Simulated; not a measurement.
# Au on the Mg site in MgF₂: how the atoms around it move

Au on the Mg site in MgF₂, a crystal with space group P4₂/mnm: charge state −1, in a supercell of 72 atoms. The atoms were relaxed with PBEsol.

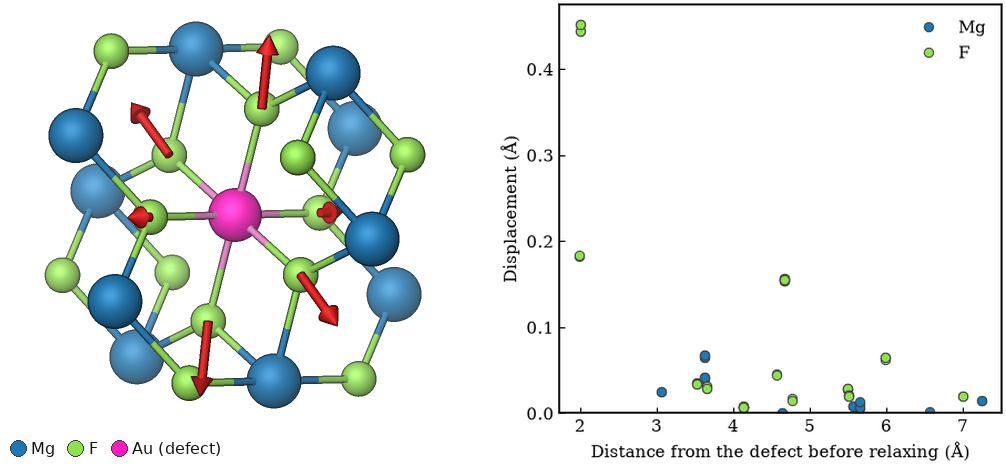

Left: the surroundings of the defect before relaxing, with arrows 3 times as long as the displacements. Right: how far each other atom moves.

The nearest neighbours of the Au atom are six F. Their distance from it grows from 2.00 to 2.35 Å on average. They don't all do so alike: afterwards they lie between 2.17 and 2.45 Å away. The largest displacement of another atom is 0.45 Å; beyond 4.6 Å, half the shortest distance between a defect and its periodic image, no atom moves by more than 0.16 Å.

Measured cost: 2 min on 4 threads of Arm Neoverse V1, shared host (relaxation of atoms, PBEsol, Mg23AuF48, 72 atoms, charge -1, k-mesh 1×1×1, cutoff 420 eV).
